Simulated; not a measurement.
Molecular dynamics of C$_{2}$H$_{3}$AlO (part 1 of 2)

C$_{2}$H$_{3}$AlO, computed with RKS r2SCAN-rvv10/6-31G*.

The geometry comes from this level: PBE0-D4/def2-TZVP. Figures and captions count atoms from 1; the log counts them from 0 in places.

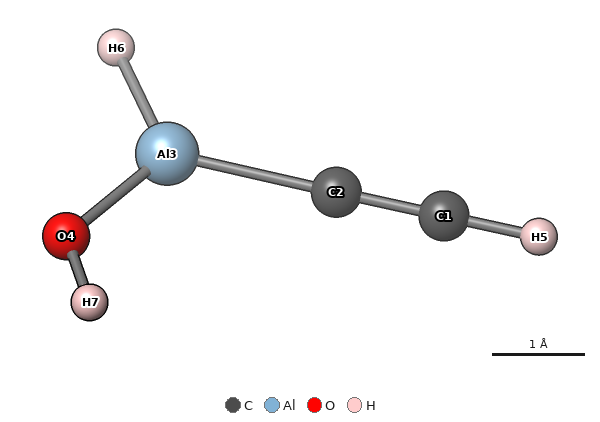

Figure 1. The input geometry (ball-and-stick view, seen at an oblique angle; atoms are numbered from 1 in the order of the input). Sticks mark near contacts.

**Summary**

- outcome: finished
- mean temperature over the second half: 492 K
- trajectory: 20 steps, 20 fs
- ensemble: nvt_nose_hoover
- temperature in the input: 1500 K
- time step: 1 fs
- potential energy (last step): −10760.2802 eV
- SCF solution under orbital rotations (last step): stable
- largest force (length of the vector) (last step): 4.378 eV/Å
- dipole moment (last step): 1.97 D
- hardware: 2 threads of Intel Xeon @ 2.50GHz, 11 GiB of memory available, shared host
- wall time: 93 s (CPU time 3 min)
- peak memory: 0.16 GiB

**Notes**

So short a trajectory is not equilibrated. The temperature stays far from the 1500 K of the thermostat over the second half: the run isn't equilibrated.

**The input**
```yaml
crystal:
  periodic: [false, false, false]
  atoms:
    - {symbol: C, position_ang: [-1.812274, -1.066091, -0.321116]}
    - {symbol: C, position_ang: [-0.872745, -0.372754, -0.001850]}
    - {symbol: Al, position_ang: [0.596201, 0.726636, 0.515228]}
    - {symbol: O, position_ang: [2.071513, 0.578010, -0.296890]}
    - {symbol: H, position_ang: [-2.641308, -1.676301, -0.601266]}
    - {symbol: H, position_ang: [0.505174, 1.779893, 1.674323]}
    - {symbol: H, position_ang: [2.214639, -0.037495, -1.014128]}
basis:
  gaussian: {orbitals: "6-31G*"}
hamiltonian: {xc: {name: r2SCAN}, dispersion: rvv10}
md: {timestep: 1 fs, n_steps: 20, ensemble: nvt_nose_hoover, temperature: 1500, initial_velocities: maxwell_boltzmann, seed: 427}
```

Launched with:
```bash
dft run in.yaml --threads 2 --pin off --events-out ev --progress --plain --max-ram 4352MiB
```

**What the program printed**
```
Functional definition: r2SCAN+rVV10
  name "r2SCAN+rVV10"
  cite "Furness, Kaplan, Ning, Perdew & Sun, J. Phys. Chem. Lett. 11, 8208 (2020) doi:10.1021/acs.jpclett.0c02405"
  cite "Furness, Kaplan, Ning, Perdew & Sun, J. Phys. Chem. Lett. 11, 9248 (2020) doi:10.1021/acs.jpclett.0c03077"
  cite "Vydrov & Van Voorhis, J. Chem. Phys. 133, 244103 (2010) doi:10.1063/1.3521275"
  cite "Sabatini, Gorni & de Gironcoli, Phys. Rev. B 87, 041108(R) (2013) doi:10.1103/PhysRevB.87.041108"
  cite "Ning et al., Phys. Rev. B 106, 075422 (2022) doi:10.1103/PhysRevB.106.075422"
  parent "r2scan"
  parameter k0 = 0.174
  parameter k1 = 0.065
  parameter a1 = 4.9479
  exchange = r2scan_x(k0 = k0, k1 = k1, a1 = a1)
  correlation = r2scan_c + rvv10(11.95, 0.0093)
797 factors; their error is unknown
mean field evaluation 1: about -10752.0264 eV, gradient 6.7e1 eV
mean field evaluation 2: about -10723.0348 eV, gradient 1.3e2 eV
mean field evaluation 4: about -10760.9313 eV, gradient 7.4e0 eV
mean field evaluation 8: about -10761.0899 eV, gradient 2.0e-1 eV
mean field evaluation 16: about -10761.0640 eV, gradient 4.3e-5 eV
mean field -10761.06397150 eV, -395.4618068416 hartree, gradient 4.3e-5 eV, S^2 0.000000; 0 other end points of the search recorded, 0 dependent functions left out
the calculation of the forces begins
reference -10761.06398480 eV, -395.4618073302 hartree; 18, 18 occupied and 52, 52 virtual orbitals, 797 factors
md step     0: t =     0.00 fs  T =  1500.0 K  F+E_penalty+E_count = -10761.06397150 eV  E_kin = 0.969450 eV  conserved = -10760.09452151 eV  (26 SCF iters)
these checks for a lower state are left out or cut short: starts, cluster_reference, orbital_swaps, neighbouring_geometries, increment
797 factors; their error is unknown
mean field -10760.93162178 eV, -395.4569430792 hartree, gradient 6.5e-6 eV, S^2 0.000000; 0 other end points of the search recorded, 0 dependent functions left out
[... from here on the field's lines of each further geometry are left out, up to the last ...]
md step     1: t =     1.00 fs  T =  1334.7 K  F+E_penalty+E_count = -10760.93162178 eV  E_kin = 0.862598 eV  conserved = -10760.06902601 eV  (30 SCF iters)
md step     2: t =     2.00 fs  T =   974.5 K  F+E_penalty+E_count = -10760.68149817 eV  E_kin = 0.629795 eV  conserved = -10760.05172466 eV  (30 SCF iters)
md step     3: t =     3.00 fs  T =   830.4 K  F+E_penalty+E_count = -10760.58515867 eV  E_kin = 0.536676 eV  conserved = -10760.04855903 eV  (31 SCF iters)
md step     4: t =     4.00 fs  T =   985.5 K  F+E_penalty+E_count = -10760.69540043 eV  E_kin = 0.636940 eV  conserved = -10760.05864278 eV  (31 SCF iters)
md step     5: t =     5.00 fs  T =  1179.7 K  F+E_penalty+E_count = -10760.84568843 eV  E_kin = 0.762462 eV  conserved = -10760.08358254 eV  (30 SCF iters)
md step     6: t =     6.00 fs  T =   950.9 K  F+E_penalty+E_count = -10760.69823269 eV  E_kin = 0.614559 eV  conserved = -10760.08423288 eV  (30 SCF iters)
md step     7: t =     7.00 fs  T =   565.7 K  F+E_penalty+E_count = -10760.39091616 eV  E_kin = 0.365603 eV  conserved = -10760.02605153 eV  (30 SCF iters)
md step     8: t =     8.00 fs  T =   789.5 K  F+E_penalty+E_count = -10760.58720151 eV  E_kin = 0.510257 eV  conserved = -10760.07789821 eV  (31 SCF iters)
md step     9: t =     9.00 fs  T =   971.4 K  F+E_penalty+E_count = -10760.71189379 eV  E_kin = 0.627784 eV  conserved = -10760.08539694 eV  (30 SCF iters)
md step    10: t =    10.00 fs  T =   706.2 K  F+E_penalty+E_count = -10760.51916723 eV  E_kin = 0.456392 eV  conserved = -10760.06441934 eV  (30 SCF iters)
md step    11: t =    11.00 fs  T =   360.7 K  F+E_penalty+E_count = -10760.28234008 eV  E_kin = 0.233090 eV  conserved = -10760.05115593 eV  (31 SCF iters)
md step    12: t =    12.00 fs  T =   257.9 K  F+E_penalty+E_count = -10760.21258523 eV  E_kin = 0.166652 eV  conserved = -10760.04802182 eV  (31 SCF iters)
md step    13: t =    13.00 fs  T =   457.3 K  F+E_penalty+E_count = -10760.35372919 eV  E_kin = 0.295540 eV  conserved = -10760.06052980 eV  (31 SCF iters)
md step    14: t =    14.00 fs  T =   650.6 K  F+E_penalty+E_count = -10760.50538172 eV  E_kin = 0.420510 eV  conserved = -10760.08765093 eV  (30 SCF iters)
md step    15: t =    15.00 fs  T =   423.9 K  F+E_penalty+E_count = -10760.33956218 eV  E_kin = 0.273965 eV  conserved = -10760.06884030 eV  (30 SCF iters)
md step    16: t =    16.00 fs  T =   281.5 K  F+E_penalty+E_count = -10760.21391077 eV  E_kin = 0.181959 eV  conserved = -10760.03553297 eV  (31 SCF iters)
md step    17: t =    17.00 fs  T =   632.9 K  F+E_penalty+E_count = -10760.49043445 eV  E_kin = 0.409025 eV  conserved = -10760.08547983 eV  (27 SCF iters)
md step    18: t =    18.00 fs  T =   742.6 K  F+E_penalty+E_count = -10760.55111227 eV  E_kin = 0.479947 eV  conserved = -10760.07602231 eV  (30 SCF iters)
md step    19: t =    19.00 fs  T =   538.2 K  F+E_penalty+E_count = -10760.40152057 eV  E_kin = 0.347853 eV  conserved = -10760.05929885 eV  (30 SCF iters)
the calculation of the forces begins
reference -10760.28015735 eV, -395.4330022029 hartree; 18, 18 occupied and 52, 52 virtual orbitals, 797 factors
797 factors; their error is unknown
mean field evaluation 192: about -10760.2801 eV, gradient 5.0e-5 eV
mean field -10760.28014429 eV, -395.4330017230 hartree, gradient 9.2e-6 eV, S^2 0.000000; 1 other end points of the search recorded, 0 dependent functions left out
the calculation of the forces begins
reference -10760.28015735 eV, -395.4330022029 hartree; 18, 18 occupied and 52, 52 virtual orbitals, 797 factors
md step    20: t =    20.00 fs  T =   364.8 K  F+E_penalty+E_count = -10760.28014429 eV  E_kin = 0.235748 eV  conserved = -10760.05061118 eV  (27 SCF iters)
```

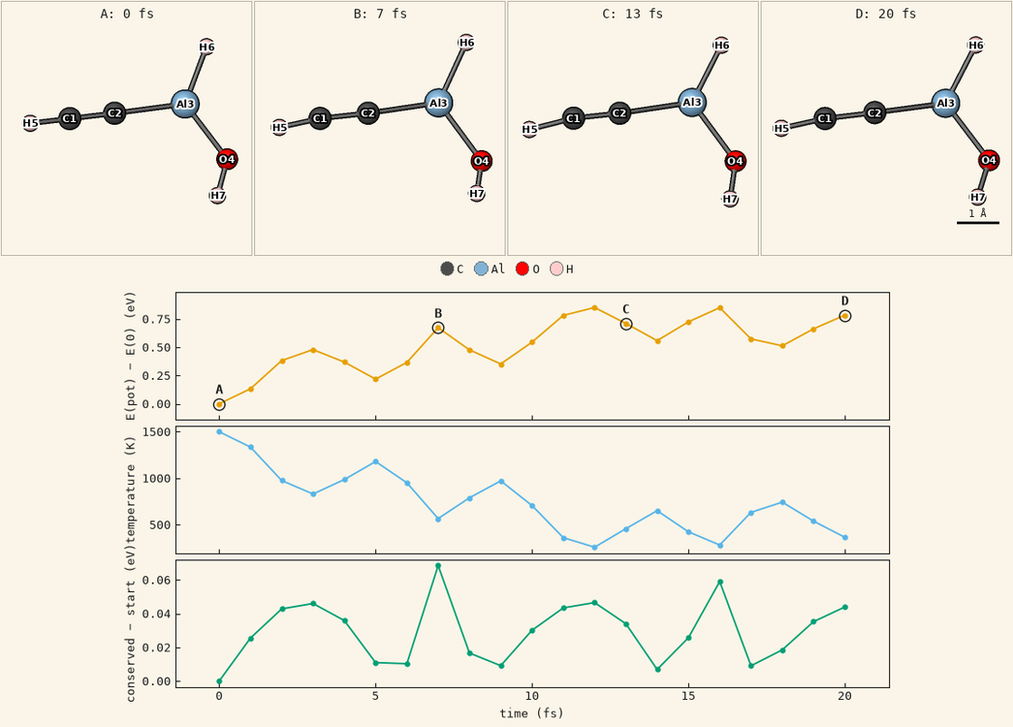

Figure 2. Frames of the molecular dynamics (ball-and-stick, seen at a tilt) above the curves, on which the letters mark them. The trajectory kept here has 21 frames over 20 fs. The temperature starts at 1500 K, ranges from 258 to 1500 K and averages 492 K over the second half. The potential energy ends 0.784 eV above its first value. The conserved quantity stays within 0.068 eV. After an unweighted best fit of the last frame on the first, the root-mean-square displacement is 0.17 Å.

```
Total energy: -10760.28015735 eV, -395.4330022029 hartree
Atom 0 at    -1.911663    -1.083817    -0.359975 Å, force     1.945909     1.234571     0.358352 eV/Å
Atom 1 at    -0.872757    -0.507771     0.075170 Å, force    -1.984685    -0.384371    -1.113730 eV/Å
Atom 2 at     0.602082     0.800356     0.501535 Å, force    -0.040397    -1.984577     0.142345 eV/Å
Atom 3 at     2.131795     0.597200    -0.308491 Å, force    -0.116192    -3.277622    -2.142476 eV/Å
Atom 4 at    -2.779680    -1.554153    -0.866125 Å, force     1.026213     0.407311     0.809771 eV/Å
Atom 5 at     0.682877     1.476567     1.938697 Å, force    -0.191465     0.341373    -0.364109 eV/Å
Atom 6 at     2.245533    -0.314157    -0.917676 Å, force    -0.639382     3.663314     2.309846 eV/Å
Dipole moment:    -0.235138    -0.089584    -0.323798 e Å
```

**Trajectory as extended XYZ (Å, eV, eV/Å), 21 frames, from step=0 to step=20**
```
7
Properties=species:S:1:pos:R:3:forces:R:3 step=0 time_fs=0.0 energy=-10761.06397 temperature=1500.0
C    -1.8123   -1.0661   -0.3211   -0.8645  -0.6391  -0.2952
C    -0.8727   -0.3728   -0.0019    0.9553   0.7052   0.3261
Al    0.5962    0.7266    0.5152   -0.3746  -0.0561   0.1049
O     2.0715    0.5780   -0.2969    0.3663   0.2758   0.1310
H    -2.6413   -1.6763   -0.6013   -0.1123  -0.0814  -0.0369
H     0.5052    1.7799    1.6743    0.0091   0.0787   0.0799
H     2.2146   -0.0375   -1.0141    0.0206  -0.2830  -0.3098
7
Properties=species:S:1:pos:R:3:forces:R:3 step=1 time_fs=1.0 energy=-10760.93162 temperature=1334.7
C    -1.8217   -1.0716   -0.3220   -1.0823  -0.7281  -0.4737
C    -0.8688   -0.3794    0.0033    0.0842   0.1226   0.0478
Al    0.5951    0.7348    0.5152   -0.2481  -0.2202   0.1012
O     2.0769    0.5793   -0.2970    0.9069  -1.7657  -2.2110
H    -2.6852   -1.6814   -0.6474    0.9973   0.6726   0.4178
H     0.5186    1.7523    1.7184    0.0129   0.0352  -0.0552
H     2.2551   -0.0972   -1.0607   -0.6709   1.8836   2.1731
7
Properties=species:S:1:pos:R:3:forces:R:3 step=2 time_fs=2.0 energy=-10760.68150 temperature=974.5
C    -1.8320   -1.0777   -0.3233   -0.7789  -0.4256  -0.5019
C    -0.8649   -0.3860    0.0086   -0.8327  -0.4777  -0.2585
Al    0.5939    0.7428    0.5152   -0.0856  -0.3557   0.1232
O     2.0828    0.5795   -0.2984    1.0981  -2.5301  -2.9824
H    -2.7195   -1.6800   -0.6895    1.6348   1.0500   0.7485
H     0.5322    1.7251    1.7619    0.0129  -0.0159  -0.2083
H     2.2892   -0.1388   -1.0865   -1.0484   2.7550   3.0795
7
Properties=species:S:1:pos:R:3:forces:R:3 step=3 time_fs=3.0 energy=-10760.58516 temperature=830.4
C    -1.8430   -1.0842   -0.3251   -0.0464   0.1644  -0.3620
C    -0.8616   -0.3929    0.0136   -1.6879  -1.0207  -0.5560
Al    0.5927    0.7507    0.5152    0.1209  -0.4789   0.1473
O     2.0894    0.5781   -0.3016    0.9938  -2.5892  -2.9119
H    -2.7381   -1.6685   -0.7245    1.7962   1.0876   0.9034
H     0.5460    1.6977    1.8035    0.0062  -0.0606  -0.3623
H     2.3132   -0.1540   -1.0829   -1.1828   2.8975   3.1415
```
